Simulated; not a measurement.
**H2O on GaP (111)**

The task, for GaP: adsorb H2O from several starts and take the binding apart.

Method: DFT PBE+D3(BJ), scalar-relativistic, plane waves, PAW.

2 further runs of the same task are left out: 2 set aside as unsound or not needed.

### 1 The system as given

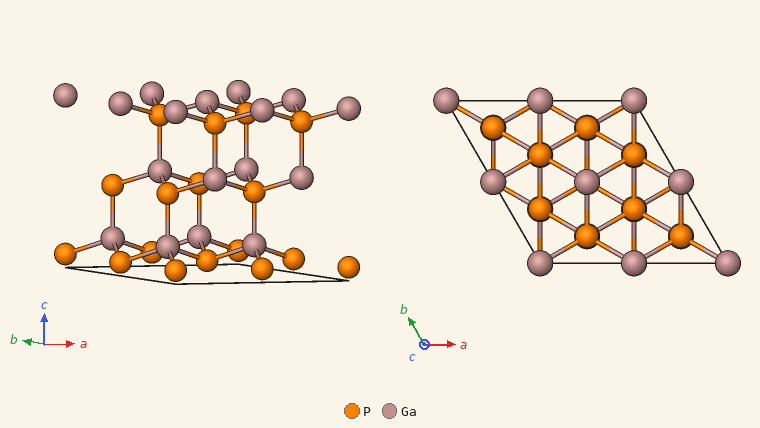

The starting structure, seen from the side (left, normal up) and from above (right) (phosphorus orange, gallium pink; 1×1 surface cells, with atoms on the cell's edges repeated; the outline under the slab is one cell, and the vacuum is left out).

Structure file:

```xyz
24
Lattice="7.7016 0.0000 0.0000 -3.8508 6.6698 0.0000 0.0000 0.0000 23.0743" Properties=species:S:1:pos:R:3 pbc="T T T"
P     3.8508    0.0000    8.0000
P     1.9254    3.3349    8.0000
P     0.0000    0.0000    8.0000
P    -1.9254    3.3349    8.0000
Ga   -1.9254    5.5581    8.7860
Ga    0.0000    2.2233    8.7860
Ga    1.9254    5.5581    8.7860
Ga    3.8508    2.2233    8.7860
P     1.9254    5.5581   11.1442
P     3.8508    2.2233   11.1442
P    -1.9254    5.5581   11.1442
P     0.0000    2.2233   11.1442
Ga    0.0000    4.4465   11.8683
Ga    1.9254    1.1116   11.8683
Ga    3.8508    4.4465   11.8683
Ga    5.7762    1.1116   11.8683
P     3.8508    4.4465   14.3493
P     5.7762    1.1116   14.3493
P     0.0000    4.4465   14.3493
P     1.9254    1.1116   14.3493
Ga    1.9254    3.3349   15.0247
Ga    3.8508    0.0000   15.0247
Ga   -1.9254    3.3349   15.0247
Ga    0.0000    0.0000   15.0247
```

Miller indices refer to the conventional cell of the relaxed bulk, F-43m (No. 216): a = 5.446 Å, b = 5.446 Å, c = 5.446 Å, α = 90.00°, β = 90.00°, γ = 90.00°.

It is a (111) slab, 7.1 Å thick as cut, with 16 Å of vacuum, in a 2×2 surface cell; its outer planes are Ga (top) and P (bottom). An earlier relaxation, lower half held, gave -54471.8717 eV, work function 3.37 eV (top face), 6.02 eV (bottom face), dipole along +c 0.754 e·Å per cell.

### 2 H2O, upright, over a top (Ga) site

Contents of input.yaml:

```yaml
crystal:
  lattice:
    - [7.701573418, 0.0, 0.0]
    - [-3.850786709, 6.6697582291, 0.0]
    - [0.0, 0.0, 26.640446909]
  atoms:
    - { symbol: P, position: [0.5, 0.0, 0.3002952626] }
    - { symbol: P, position: [0.5, 0.5, 0.3002952626] }
    - { symbol: P, position: [0.0, 0.0, 0.3002952626] }
    - { symbol: P, position: [0.0, 0.5, 0.3002952626] }
    - { symbol: Ga, position: [0.1666666667, 0.8333333333, 0.329800719] }
    - { symbol: Ga, position: [0.1666666667, 0.3333333333, 0.329800719] }
    - { symbol: Ga, position: [0.6666666667, 0.8333333333, 0.329800719] }
    - { symbol: Ga, position: [0.6666666667, 0.3333333333, 0.329800719] }
    - { symbol: P, position: [0.6666666667, 0.8333333333, 0.4183170883] }
    - { symbol: P, position: [0.6666666667, 0.3333333333, 0.4183170883] }
    - { symbol: P, position: [0.1666666667, 0.8333333333, 0.4183170883] }
    - { symbol: P, position: [0.1666666667, 0.3333333333, 0.4183170883] }
    - { symbol: Ga, position: [0.3333333333, 0.6666666667, 0.4454985779] }
    - { symbol: Ga, position: [0.3333333333, 0.1666666667, 0.4454985779] }
    - { symbol: Ga, position: [0.8333333333, 0.6666666667, 0.4454985779] }
    - { symbol: Ga, position: [0.8333333333, 0.1666666667, 0.4454985779] }
    - { symbol: P, position: [0.8333333333, 0.6666666667, 0.5386290468] }
    - { symbol: P, position: [0.8333333333, 0.1666666667, 0.5386290468] }
    - { symbol: P, position: [0.3333333333, 0.6666666667, 0.5386290468] }
    - { symbol: P, position: [0.3333333333, 0.1666666667, 0.5386290468] }
    - { symbol: Ga, position: [0.5, 0.5, 0.5639801858] }
    - { symbol: Ga, position: [0.5, 0.0, 0.5639801858] }
    - { symbol: Ga, position: [0.0, 0.5, 0.5639801858] }
    - { symbol: Ga, position: [0.0, 0.0, 0.5639801858] }
    - { symbol: O, position: [0.0896775111, 0.0576093218, 0.6793311035] }
    - { symbol: H, position: [0.0, 0.0, 0.6499397047] }
    - { symbol: H, position: [0.0, 0.0, 0.708726256] }
basis:
  ecutwfc: 420
kpoints:
  mp_grid: { grid: [3, 3, 1] }
hamiltonian:
  xc: pbe
  dispersion: d3bj
scf:
  occupations: { method: gaussian, width: 0.05 }
output:
  forces: true
  eigenvalues: true
  write_density: true
  write_potential: true
  elf: true
  volumetric_format: npy
relax:
  adjacent_minimum: "off"
  f_tol: 0.04
  max_steps: 100
  constraints: [{ sites: [0, 1, 2, 3, 4, 5, 6, 7, 8, 9, 10, 11] }]
efield:
  axis: 3
  dipole_correction: true
  ramp_width: 0.04
```

Launch:

```bash
dft run input.yaml --threads 4 --pin off --max-ram 10240MiB --backend cpu --events-out ev --progress --plain --runs-dir out
```

Standard output:

```text
Warning: RAYON_NUM_THREADS=4 ignored (pool sized by the plan → 4); use --threads N
Engine: dft, aarch64-unknown-linux-gnu
Pseudopotentials: kind: paw
Pseudopotential: P, paw, valence charge 5, recommended cutoff 420 eV (normal), P.paw
Pseudopotential: Ga, paw, valence charge 13, recommended cutoff 420 eV (normal), Ga.paw
Pseudopotential: O, paw, valence charge 6, recommended cutoff 420 eV (normal), O.paw
Pseudopotential: H, paw, valence charge 1, recommended cutoff 420 eV (normal), H.paw
Functional definition: PBE
  parameter kappa = 0.804
  parameter beta = 0.06672455060314922
  exchange = pbe_x(kappa = kappa, mu = beta*pi^2/3)
  correlation = pbe_c(beta = beta)
Crystal: 27 atoms, lattice volume = 1368.457 Å³
Basis set: ecut = 420 eV, 26651 PW (Γ), exchange–correlation on 108×108×360 points (8 copies of the dense FFT grid, shifted against one another)
Bands: 139, of which v1, the nominal top of the filled ones, is band 112 counted from 1 (111 counted from 0)
Symmetry: 1 space group operations
Space group: P1 (ITA 1), of the structure as read, at distance tolerance 1.1e-4 Å
k-points: 5 of 9 (time reversal used)
Non-local potential: P, projectors of the file, l = 0: 2, l = 1: 2, l = 2: 2
Non-local potential: Ga, projectors of the file, l = 0: 2, l = 1: 2, l = 2: 3, l = 3: 1
Non-local potential: O, projectors of the file, l = 0: 2, l = 1: 2, l = 2: 1
Non-local potential: H, projectors of the file, l = 0: 2, l = 1: 1
PAW form: soft (Blöchl's): semilocal exchange-correlation on the pseudo side does not see the compensation charge
PAW one-centre angular grid: P, 110 points (default); XC on 64 Gauss nodes
PAW one-centre angular grid: Ga, 590 points (default); XC on 64 Gauss nodes
PAW one-centre angular grid: O, 110 points (default); XC on 64 Gauss nodes
PAW one-centre angular grid: H, 110 points (default); XC on 64 Gauss nodes
Initial density: superposition of atomic densities (neutral atoms: chi_scale 0, normalization atom), corrected by the library's trained network
Initial wavefunctions: pseudopotential atomic-orbital guess
Functional: x = pbe(κ = 0.804, μ = 0.2195149727645171), c = pbe(β = 0.06672455060314922)
SCF iter   1: F=—  HF=-55071.241110 eV  |F-HF|=—  |Δ(HF+E_count)|=         —  Δρ=2.30e-3  dr2=1.46e0  ethr=1.77e-3  p=0.636 e·Å  D=8.41e-2 V/Å  ΔV_dip=-2.24 eV  dr2_dipole=6.37e-1  V_vac-E_F(+/−)=3.65/5.89 eV  ⟨swp⟩=7.8  Hψ=3314  notcnv=0  defer=40
efield: sawtooth ramp at fractional position 0.9845 (placed from the atoms, in the widest stretch of the axis that holds none; the zero of the levels goes with the place), width 0.0400; the density the first Hamiltonian is built on has a dipole p = 0.636 e·Å; the dipole correction subtracts the counter field D = 8.41e-2 V/Å, which shifts the + side's vacuum level by -2.24 eV against the − side's; the planar-averaged density in the ramp window peaks in size at 1.7e-5 e/Å³
preconditioner: auto → LDOS  [insulator: Δε(μ)=0.088 eV  Ē_g=13.498 eV  σ=0.050 eV  W_gap=0.76  n_scr=214 (ndim 8)  ℏωp=15.0 eV  f_vac=0.582  D(μ)=11.85/eV (n_scr^D=52)  ε∞_Penn≈2.2  β→1.0]
SCF iter   2: F=—  HF=-55071.191247 eV  |F-HF|=—  |Δ(HF+E_count)|=   4.99e-2  Δρ=1.43e-3  dr2=2.02e-1  ethr=6.52e-4  p=0.747 e·Å  D=9.87e-2 V/Å  ΔV_dip=-2.63 eV  dr2_dipole=9.11e-2  V_vac-E_F(+/−)=3.49/6.12 eV  ⟨swp⟩=2.2  Hψ=820  notcnv=0  defer=95
SCF iter   3: F=—  HF=-55071.187374 eV  |F-HF|=—  |Δ(HF+E_count)|=   3.87e-3  Δρ=5.98e-4  dr2=1.77e-2  ethr=9.01e-5  p=0.723 e·Å  D=9.57e-2 V/Å  ΔV_dip=-2.55 eV  dr2_dipole=2.02e-3  V_vac-E_F(+/−)=3.49/6.04 eV  ⟨swp⟩=1.0  Hψ=594  notcnv=0  defer=101
SCF iter   4: F=—  HF=-55071.186210 eV  |F-HF|=—  |Δ(HF+E_count)|=   1.16e-3  Δρ=4.54e-4  dr2=7.07e-3  ethr=7.88e-6  p=0.725 e·Å  D=9.59e-2 V/Å  ΔV_dip=-2.55 eV  dr2_dipole=1.95e-5  V_vac-E_F(+/−)=3.48/6.04 eV  ⟨swp⟩=2.0  Hψ=1120  notcnv=0  defer=101
[... 32 lines left out ...]
  E_local      = -189155.814025  (includes V_loc(G=0)·N_el)
  E_nonlocal   = 5549.644405
  E_hartree    = 92669.228245
  E_xc         = -1652.070602
  E_vxc        = -1532.440014  (∫ρ·V_xc dr)
  E_paw        = -30848.361270  (= ΣΔE_a)
  E_vpaw       = -5045.913891  (= ΣTr[D̂ρ^β])
  E_aug_tail   = -0.001256  (compensation charges beyond the density's cutoff)
  E_efield     = 0.041861  (sawtooth field / dipole correction)
  E_vefield    = 36.787290  (∫n·V_field dr)
  E_ewald      = 65949.048076
  E_disp       = -6.041966  (pairwise vdW)
  E_smearing   = -0.043791  (= −TS)
  E_closure    = -0.000000  (closes the sum)
  Σ components = -55072.269462   (vs F -55072.269462, Δ=0.00e0)
--- Forces (eV/Å), atoms counted from 1 ---
  atom   1  P      0.00694129    -0.01444699     0.09246689
  atom   2  P     -0.03260279     0.01926121     0.10327330
  atom   3  P     -0.01708021     0.00434193     0.16867117
  atom   4  P      0.03225920    -0.00585118     0.07907245
  atom   5  Ga     0.02822673    -0.02842523    -0.55410524
  atom   6  Ga    -0.00767952     0.03461071    -0.61767123
  atom   7  Ga    -0.03108307    -0.01359344    -0.60475151
  atom   8  Ga     0.01001272     0.00111728    -0.54537865
  atom   9  P      0.07403597    -0.00273076     0.48183863
  atom  10  P      0.06481951     0.12205689     0.61737755
  atom  11  P     -0.09551457    -0.09457190     0.38836880
  atom  12  P     -0.02607148    -0.02819161     0.39520961
  atom  13  Ga    -0.00076409    -0.00257231     0.00495697
  atom  14  Ga     0.00125225     0.00101831     0.00048716
  atom  15  Ga     0.00090406     0.00101896    -0.00949394
  atom  16  Ga    -0.00160401     0.00380027    -0.00176175
  atom  17  P      0.00250159     0.00148130     0.00677358
  atom  18  P     -0.00003378    -0.00036513     0.00431380
  atom  19  P     -0.00449652     0.00748148     0.00197589
  atom  20  P     -0.00242145    -0.00109337     0.00312387
  atom  21  Ga    -0.00024019    -0.00483673    -0.00460655
  atom  22  Ga     0.00021300     0.00193941    -0.00077291
  atom  23  Ga     0.00077437    -0.00362038    -0.00512382
  atom  24  Ga     0.00038443     0.00265235     0.00092829
  atom  25  O     -0.00216994     0.00391043     0.00007598
  atom  26  H      0.00110018    -0.00559829    -0.00393469
  atom  27  H     -0.00165231     0.00119245    -0.00125562
  max |Σ_I F_I| component: 5.81e-5 eV/Å
--- Band table (eV; the first three rows and the last of 5) ---
[... 4 lines left out ...]
--- Relaxed structure (47 steps of the walk, 44 accepted, 0 SCFs on fresh bases) ---
  F+E_penalty+E_count = -55072.26946209 eV   max|allowed force component| = 9.494e-3 eV/Å
  atoms:
    - { symbol: P, position: [0.5, 0.0, 0.30029526259999995] }
    - { symbol: P, position: [0.5, 0.5, 0.30029526259999995] }
    - { symbol: P, position: [0.0, 0.0, 0.30029526259999995] }
    - { symbol: P, position: [0.0, 0.5, 0.30029526259999995] }
    - { symbol: Ga, position: [0.1666666667, 0.8333333333, 0.329800719] }
    - { symbol: Ga, position: [0.1666666667, 0.3333333333, 0.329800719] }
    - { symbol: Ga, position: [0.6666666667000001, 0.8333333333, 0.329800719] }
    - { symbol: Ga, position: [0.6666666667, 0.3333333333, 0.329800719] }
    - { symbol: P, position: [0.6666666667000001, 0.8333333333, 0.4183170882999999] }
    - { symbol: P, position: [0.6666666667, 0.3333333333, 0.4183170882999999] }
    - { symbol: P, position: [0.1666666667, 0.8333333333, 0.4183170882999999] }
    - { symbol: P, position: [0.1666666667, 0.3333333333, 0.4183170882999999] }
    - { symbol: Ga, position: [0.3333684852886174, 0.6668048536850822, 0.44573002183918775] }
    - { symbol: Ga, position: [0.3326169019389634, 0.16579543703113192, 0.44590632784943046] }
    - { symbol: Ga, position: [0.8338616948653474, 0.668333065249958, 0.4480290834899363] }
    - { symbol: Ga, position: [0.8337617982591228, 0.1659059984708598, 0.44705503386995593] }
    - { symbol: P, position: [0.8432803922117644, 0.6931438152138611, 0.5410821967023878] }
    - { symbol: P, position: [0.8481512585404641, 0.15489640660189283, 0.5397704181703674] }
    - { symbol: P, position: [0.332747051962649, 0.6649296723381742, 0.5394144956755799] }
    - { symbol: P, position: [0.3076267462847482, 0.1505908933761544, 0.5365130015804416] }
    - { symbol: Ga, position: [0.5037024176830809, 0.48695797830691473, 0.5555037504804378] }
    - { symbol: Ga, position: [0.5078259457443199, 0.013660338579228028, 0.5487094965899768] }
    - { symbol: Ga, position: [-0.015831606828296346, 0.4945669467030583, 0.5499127893812736] }
    - { symbol: Ga, position: [0.008041360468951764, 0.0041991139744835815, 0.5973325217957057] }
    - { symbol: O, position: [0.43802920139852575, 0.44206791212523133, 0.6378602032261107] }
    - { symbol: H, position: [0.3142766646246195, 0.3088150339075775, 0.6390004155900797] }
    - { symbol: H, position: [0.3953881545270862, 0.5367796013685349, 0.6479264102307667] }
```

Caution: the run may have ended on a state that is not the lowest.

Run time: 41 min. Hardware: 4 threads of Arm Neoverse V1, shared host; peak memory 3.9 GiB.

The steps of the relaxation:

| step | energy from step 1 (eV/cell) | largest force component (eV/Å) |
| --- | --- | --- |
| 1 | 0.0000 | 0.7197 |
| 2 | -0.0467 | 0.4561 |
| 3 | -0.1226 | 0.7062 |
| 4 | -0.2558 | 0.7144 |
| 5 | -0.4117 | 0.8425 |
| 6 | -0.5654 | 0.3821 |
| 7 | -0.6130 | 0.3693 |
| 8 | -0.6324 | 0.3906 |
| 9 | -0.6574 | 0.0991 |
| 10 | -0.6650 | 0.0595 |
| 11 | -0.6720 | 0.1015 |
| 12 | -0.6745 | 0.1215 |
| 13 | -0.6770 | 0.2161 |
| 14 | -0.6757 | 0.4663 |
| 15 | -0.6789 | 0.2288 |
| 16 | -0.6821 | 0.1800 |
| 17 | -0.6850 | 0.2523 |
| 18 | -0.6906 | 0.2136 |
| 19 | -0.6970 | 0.1509 |
| 20 | -0.7009 | 0.3946 |
| 21 | -0.7086 | 0.4004 |
| 22 | -0.7197 | 0.2578 |
| 23 | -0.7220 | 0.5362 |
| 24 | -0.7383 | 0.2599 |
| 25 | -0.7485 | 0.5250 |
| 26 | -0.7649 | 0.4132 |
| 27 | -0.7785 | 0.4103 |
| 28 | -0.7929 | 0.2718 |
| 29 | -0.8088 | 0.0924 |
| 30 | -0.8235 | 0.2995 |
| 31 | -0.8425 | 0.4052 |
| 32 | -0.8653 | 0.5724 |
| 33 | -0.9007 | 0.5404 |
| 34 | -0.9389 | 0.3211 |
| 35 | -0.9714 | 0.2241 |
| 36 | -0.9987 | 0.2605 |
| 37 | -1.0230 | 0.1187 |
| 38 | -1.0418 | 0.1018 |
| 39 | -1.0553 | 0.3628 |
| 40 | -1.0698 | 0.1747 |
| 41 | -1.0774 | 0.1785 |
| 42 | -1.0813 | 0.1978 |
| 43 | -1.0795 | 0.4311 |
| 44 | -1.0799 | 0.1369 |
| 45 | -1.0837 | 0.0479 |
| 46 | -1.0838 | 0.0754 |
| 47 | -1.0844 | 0.0095 |

Step 1 is the start. Steps 14, 43, 44 were tried and not accepted.

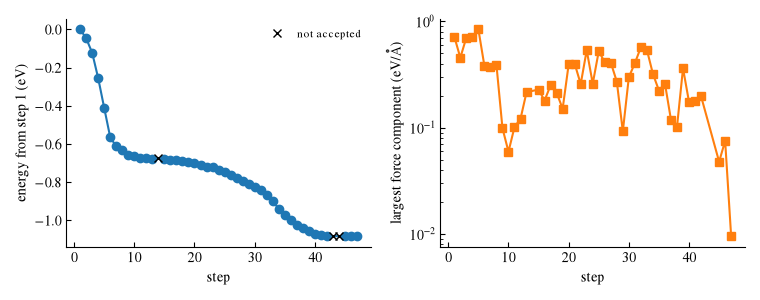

Energy and largest force along the relaxation.

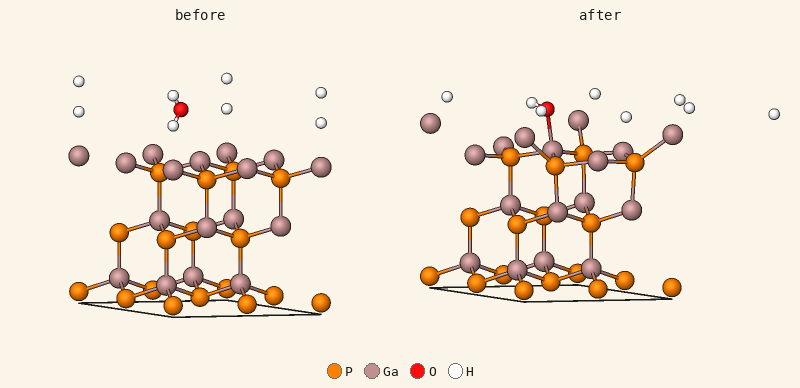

The structure before (left) and after (right) the relaxation, drawn at the same scale.

The cell repeats along c, and a dipole correction in the vacuum removes the field between the copies.

Atoms 1, 2, 3, 4, 5, 6, 7, 8, 9, 10, 11, 12 (counted from 1; the input counts from 0) are held at their places.

From the log: work function 3.39 eV (top face), 6.19 eV (bottom face); dipole along +c 0.796 e·Å per cell.

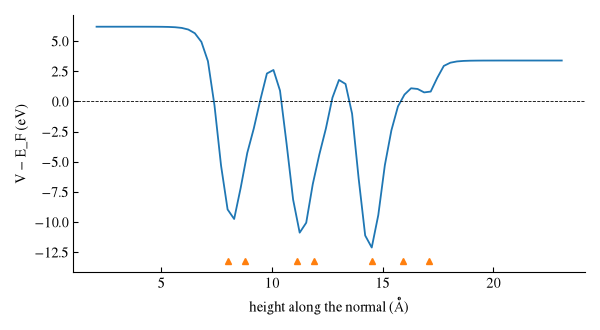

Plane-averaged electrostatic potential energy of an electron across the slab, counted from the Fermi level; triangles mark the atomic planes. The flat parts are the vacuum levels.

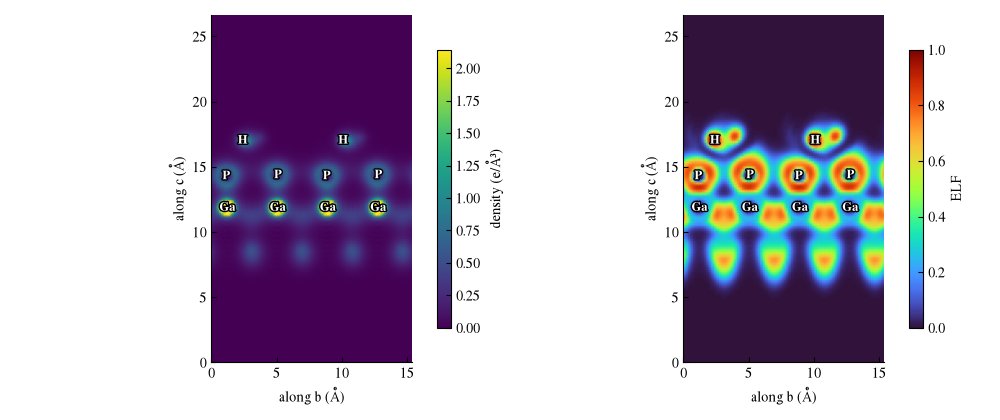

Density (left) and ELF (right) in a lattice plane of the grid's cell (edges 7.70 and 26.64 Å, at 0.314 of the third edge), which holds Ga and P and H. Only atoms in the plane are labelled; the density scale stops at 2.14 e/Å³. Both are smooth fields of the valence electrons: close to the nuclei they are not physical.

Maxima of ELF outside the ion cores: 0.99 at H; 0.95 beside P, off the lines to its neighbours, 1.0 Å from P; 0.93 on the P–Ga line, 0.9 Å from P.

(Continued in part 2 of 4.)
